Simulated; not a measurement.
# AlN (Fm-3m): phonons and vibrational spectra

Wanted: vibrations and spectra of AlN (Fm-3m); the cell is already relaxed. After the zone centre comes a 4×4×4 q mesh on a 12×12×12 k mesh.

Method: DFT LDA, scalar-relativistic, plane waves, PAW; PAW set soft_1.

## Step 1: The starting structure

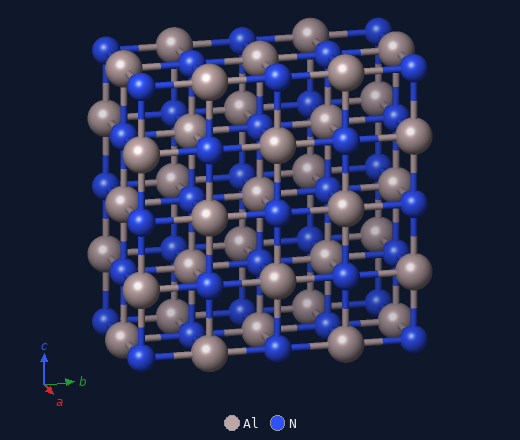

The starting structure, seen slightly off an axis (aluminium light grey, nitrogen blue). 1×2×2 cells are drawn. This picture shows the conventional cell, with its axes. Some periodic images of atoms are drawn too.

## Step 2: Modes at Γ

The cell comes from relaxations at this level that are not shown. The zone centre comes first: it holds the modes that light can see, as far as symmetry allows. The response to a homogeneous field gives the Born charges and the dielectric tensor.

input.yaml reads:

```yaml
crystal:
  lattice:
    - [0.0, 2.0050964203, 2.0050964203]
    - [2.0050964203, 0.0, 2.0050964203]
    - [2.0050964203, 2.0050964203, 0.0]
  atoms:
    - { symbol: Al, position: [0.5, 0.5, 0.5] }
    - { symbol: "N", position: [0.0, 0.0, 0.0] }
kpoints:
  mp_grid: { grid: [12, 12, 12] }
hamiltonian:
  xc: lda
  pseudopotentials: { kind: paw, paw: { folder: soft_1 }, xc_functional: pbe }
scf:
  occupations: { method: fixed }
output:
  eigenvalues: true
phonons:
  method: dfpt
  dielectric: true
  rigid_motions: translations
```

The run is started by

```
> dft run input.yaml --threads 4 --pin off --max-ram 10240MiB --backend cpu --events-out ev --progress --plain --runs-dir out
```

Numbers of over 12 decimals in the logs are rounded to 6 here.

Log:

```text
Engine: dft, aarch64-unknown-linux-gnu
Pseudopotentials: kind: paw
Pseudopotential: Al, paw, valence charge 3, recommended cutoff 420 eV (normal), soft_1/Al.paw
Pseudopotential: N, paw, valence charge 5, recommended cutoff 420 eV (normal), soft_1/N.paw
Functional definition: SPW92
  exchange = slater_x
  correlation = pw_c
Crystal: 2 atoms, lattice volume = 16.123 Å³
Basis set: ecut = 420 eV, 331 PW (Γ), exchange–correlation on 40×40×40 points (8 copies of the dense FFT grid, shifted against one another)
Bands: 8, of which v1, the nominal top of the filled ones, is band 4 counted from 1 (3 counted from 0)
Symmetry: 48 space group operations
k-points: 163 of 1728 (irreducible under 8 space group operations, time reversal used)
Non-local potential: Al, projectors of the file, l = 0: 2, l = 1: 2, l = 2: 1
Non-local potential: N, projectors of the file, l = 0: 2, l = 1: 2, l = 2: 1
PAW form: soft (Blöchl's): semilocal exchange-correlation on the pseudo side does not see the compensation charge
PAW frozen core: Al, regenerated for the run's functional, and the local potential with it (the file was generated under x = pbe(κ = 0.804, μ = 0.219515), c = pbe(β = 0.066725))
PAW frozen core: N, regenerated for the run's functional, and the local potential with it (the file was generated under x = pbe(κ = 0.804, μ = 0.219515), c = pbe(β = 0.066725))
PAW one-centre angular grid: Al, 110 points (default); XC on 64 Gauss nodes
PAW one-centre angular grid: N, 110 points (default); XC on 64 Gauss nodes
Initial density: superposition of atomic densities (chi_scale 0.1, normalization cell, long waves kept (reshape's long-wave potential 0.00 eV rms))
Initial wavefunctions: pseudopotential atomic-orbital guess
Functional: x = slater, c = lda
SCF iter   1: F=—  HF=-890.756156 eV  |F-HF|=—  |Δ(HF+E_count)|=         —  Δρ=1.31e-1  dr2=3.08e0  ethr=3.10e-3  ⟨swp⟩=4.0  Hψ=8194  notcnv=0  defer=243
preconditioner: auto → none  [insulator: Δε(μ)=6.715 eV  Ē_g=17.790 eV  n_scr=0 (ndim 8)  ℏωp=26.2 eV  f_vac=0.000  ε∞_Penn≈3.2]
SCF iter   2: F=—  HF=-889.785707 eV  |F-HF|=—  |Δ(HF+E_count)|=   9.70e-1  Δρ=6.31e-2  dr2=3.38e-1  ethr=3.10e-3  ⟨swp⟩=2.7  Hψ=4041  notcnv=0  defer=93
SCF iter   3: F=—  HF=-889.677851 eV  |F-HF|=—  |Δ(HF+E_count)|=   1.08e-1  Δρ=2.00e-2  dr2=3.12e-2  ethr=3.10e-3  ⟨swp⟩=2.4  Hψ=2349  notcnv=0  defer=293
SCF iter   4: F=—  HF=-889.663327 eV  |F-HF|=—  |Δ(HF+E_count)|=   1.45e-2  Δρ=6.38e-4  dr2=2.27e-5  ethr=3.90e-4  ⟨swp⟩=2.0  Hψ=1661  notcnv=0  defer=313
SCF iter   5: F=—  HF=-889.663327 eV  |F-HF|=—  |Δ(HF+E_count)|=   4.20e-7  Δρ=1.17e-4  dr2=9.66e-7  ethr=2.83e-7  ⟨swp⟩=2.0  Hψ=1942  notcnv=0  defer=108
SCF iter   6: F=—  HF=-889.663327 eV  |F-HF|=—  |Δ(HF+E_count)|=   2.37e-7  Δρ=4.49e-6  dr2=1.48e-9  ethr=1.21e-8  ⟨swp⟩=2.0  Hψ=1692  notcnv=0  defer=2
SCF iter   7: F=-889.663327 eV  HF=-889.663327 eV  |F-HF|=4.09e-12  |Δ(HF+E_count)|=  3.31e-10  Δρ=2.68e-7  dr2=7.75e-12  ethr=1.25e-12  ⟨swp⟩=6.4  Hψ=7075  notcnv=0
SCF 1 converged in 7 iterations: F = -889.663327 eV  dr2 = 7.75e-12
  greatest PAW one-centre occupation: 0.780 electrons in one spin orbital (limit 2), on the N atom at site 1 (counted from 0), in its partial waves of l = 0
NSCF: frozen V_eff on 1 k-points
DFPT response loops at Γ: preconditioner auto → none (the input reference at scf.mixing.eps_inf says where Resta's filter doesn't serve); β = 0.50; Broyden in place of MSR1
SCF converged after 7 iterations
Free energy (F): -889.663327 eV
Harris-Foulkes:  -889.663327 eV  (|F-HF|=4.09e-12)
Internal energy: -889.663327 eV  (E = F + TS)
E sigma→0 (E₀):  -889.663327 eV
Fermi energy:    11.282477 eV
--- Per-component energies (eV) ---
  E_band       = 38.924141
  E_kinetic    = 160.917582
  E_local      = -153.869008  (includes V_loc(G=0)·N_el)
  E_nonlocal   = 45.473757
  E_hartree    = 60.396664
  E_xc         = -99.780173
  E_vxc        = -109.064590  (∫ρ·V_xc dr)
  E_paw        = -564.370658  (= ΣΔE_a)
  E_vpaw       = -25.327747  (= ΣTr[D̂ρ^β])
  E_aug_tail   = 0.000784  (compensation charges beyond the density's cutoff)
  E_ewald      = -338.568035
  E_core_change = 0.135761  (= ΣΔE_core)
  E_smearing   = -0.000000  (= −TS)
  E_closure    = 0.000000  (closes the sum)
  Σ components = -889.663327   (vs F -889.663327, Δ=0.00e0)
--- Band table (eV; the first three rows and the last of 163) ---
  k-point 0: bands = ["-6.3358", "11.2825", "11.2825", "11.2825", "17.3951", "23.3280", "23.3280", "23.3280"]
  k-point 1: bands = ["-6.1884", "10.5587", "11.1916", "11.1916", "17.8326", "22.6600", "23.5555", "23.5555"]
  k-point 2: bands = ["-5.7548", "8.8901", "10.9564", "10.9564", "18.4505", "22.0240", "23.9145", "23.9145"]
  k-point 162: bands = ["-1.6935", "5.4294", "5.4294", "7.2764", "19.4810", "22.0215", "22.0215", "23.6853"]
--- Phonons (Γ-DFPT): 2 representative perturbations + reference, on 163 of 1728 k-points (Σ response iterations 7) ---
  k mesh reduced under 8 symmetry operations, with k and −k counted as one. Each operation leaves every solved perturbation unchanged. A smaller set is not considered because the run solves the response to a homogeneous field
  ASR residual: 2.018e-4 → 0.000e0 eV/Å²; symmetrization residual: 5.286e-7 eV/Å²
  ASR residual per site (eV/Å²): 9.97e-6 2.02e-4
  Γ frequencies (cm⁻¹): 0.00 0.00 0.00 478.11 478.11 478.11
  ε∞ (high-frequency dielectric tensor):
        5.036662    -0.000000     0.000000
        0.000000     5.036662    -0.000000
        0.000000     0.000000     5.036662
  ε⁰ (static dielectric tensor: ions relaxed, cell fixed):
       17.670710    -0.000000    -0.000000
        0.000000    17.670710    -0.000000
       -0.000000    -0.000000    17.670710
  ε⁰ − ε∞ (ionic part):
       12.634048     0.000000    -0.000000
        0.000000    12.634048    -0.000000
       -0.000000    -0.000000    12.634048
  softest optical mode at Γ: 478.11 cm⁻¹; the repairs (sum rule, projections) moved no ω² at Γ by more than (1.99 cm⁻¹)²
  Born effective charges Z* (e; rows j = field, columns β = displacement):
    site 0:
         2.95382    0.00000   -0.00000
        -0.00000    2.95382   -0.00000
        -0.00000   -0.00000    2.95382
    site 1:
        -2.95382   -0.00000    0.00000
         0.00000   -2.95382    0.00000
         0.00000    0.00000   -2.95382
  Z* charge neutrality: 2.652e-6 e pre-enforcement
  k-mesh period / interband length: 34.0 Å / 1.64 Å = 20.78 at k = (0.0000, -0.5000, -0.5000), direct gap 7.582 eV — 14 or more, which is no proof of convergence
  optical modes at Γ without the LO–TO term, one row a degenerate level:
      ω (cm⁻¹)  modes    IR ((D/Å)²/amu)
        478.11      3            65.4942
  optical modes at Γ + LO–TO along q̂ = [1.0000, 0.0000, 0.0000]:
      ω (cm⁻¹)  modes    IR ((D/Å)²/amu)
        478.11      2            43.6628
        895.54      1            21.8314
  optical modes at Γ + LO–TO along q̂ = [0.0000, 1.0000, 0.0000]:
      ω (cm⁻¹)  modes    IR ((D/Å)²/amu)
        478.11      2            43.6628
        895.54      1            21.8314
  optical modes at Γ + LO–TO along q̂ = [0.0000, 0.0000, 1.0000]:
      ω (cm⁻¹)  modes    IR ((D/Å)²/amu)
        478.11      2            43.6628
        895.54      1            21.8314
```

Run time: 3.1 s. Hardware: 4 threads of Arm Neoverse V1, shared host; peak memory 0.33 GiB; 10 s of CPU time.

The column dr2 measures how far the density is from self-consistency, as an energy; F and HF (Harris–Foulkes) agree once it is small.

This step gave:

| Item | Value |
| --- | --- |
| gap on the k-mesh | 4.711 eV |
| volume per atom | 8.061 Å³ |
| sum-rule residual before enforcement | 2.02e-4 eV/Å² |
| miss of the charge sum rule | 2.65e-6 e |
| point group | m-3m |
| highest optical mode at the zone centre (no LO-TO term) | 478.1 cm⁻¹ |
| lowest optical zone-centre mode | 478.1 cm⁻¹ |
| mean high-frequency dielectric constant | 5.037 |
| largest Born charge (third of the trace) | 2.954 e |
| mean static dielectric constant | 17.67 |
| top of the zone-centre spectrum with the field | 895.5 cm⁻¹ |

Without the LO-TO term. Patterns of degenerate modes are one choice out of their space. The modes at Γ (shares of kinetic energy by element, %):

| mode | frequency (cm⁻¹) | symmetry | Al % | N % |
| --- | --- | --- | --- | --- |
| 1 | 0.0 | acoustic | 66 | 34 |
| 2 | 0.0 | acoustic | 66 | 34 |
| 3 | 0.0 | acoustic | 66 | 34 |
| 4 | 478.1 | T1u | 34 | 66 |
| 5 | 478.1 | T1u | 34 | 66 |
| 6 | 478.1 | T1u | 34 | 66 |

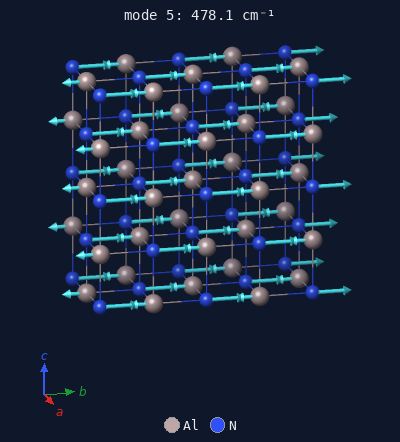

Displacement patterns of mode 5 at Γ; arrows are exaggerated. 1×2×2 conventional cells are drawn. Some periodic images of atoms are drawn too.

Optical modes at the zone centre, without and with the macroscopic field of the longitudinal modes; each column is sorted by frequency, so a row need not hold one and the same mode. Modes with and without the field, by row:

```csv
rank among optical modes,no field (cm⁻¹),"q along (1, 0, 0) (cm⁻¹)"
1,478.1,478.1
2,478.1,478.1
3,478.1,895.5
```

Born charge (rows field, columns displacement) (e), principal values of the symmetric part by kind of site:

| atom | atoms with these values | low | middle | high | mean |
| --- | --- | --- | --- | --- | --- |
| Al1 | 1 | 2.95 | 2.95 | 2.95 | 2.95 |
| N2 | 1 | -2.95 | -2.95 | -2.95 | -2.95 |

In full for Al1:

```
2.95 0.00 0.00
0.00 2.95 0.00
0.00 0.00 2.95
```

High-frequency dielectric tensor:

```
5.04 0.00 0.00
0.00 5.04 0.00
0.00 0.00 5.04
```

Static dielectric tensor (ions relaxed, fixed cell):

```
17.67  0.00  0.00
 0.00 17.67  0.00
 0.00  0.00 17.67
```

Transverse modes. Infrared lines, with heights relative to the strongest:

```
position (cm⁻¹)  label  relative intensity
            478    T1u                 100
```

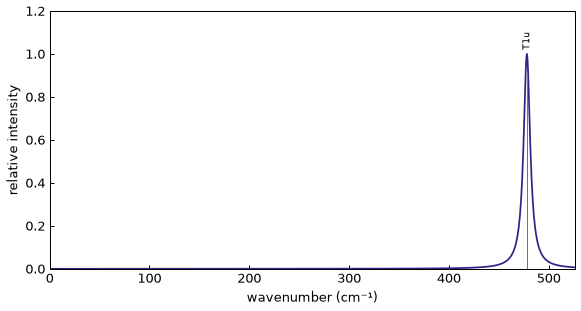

The infrared spectrum, broadened with Lorentzians of width 8 cm⁻¹; bars mark the lines.

Before it was imposed, the acoustic sum rule was missed by 2.0e-4 eV/Å² and the charge sum rule by 2.7e-6 e. Small misses are needed for a sound result but don't prove that mesh and cutoff are converged. The lowest optical mode is real, 478 cm⁻¹.

(Continued in part 2 of 2.)

[Logs are printed without paths, hosts, clocks, repeated set-up lines and the standing remarks that a program may print on its own settings, such as how far it seeks lower states.]

[Hosts, paths, dates, database ids (printed as entryN), source tags and the programs' standing remarks are cut or masked in the printed files.]
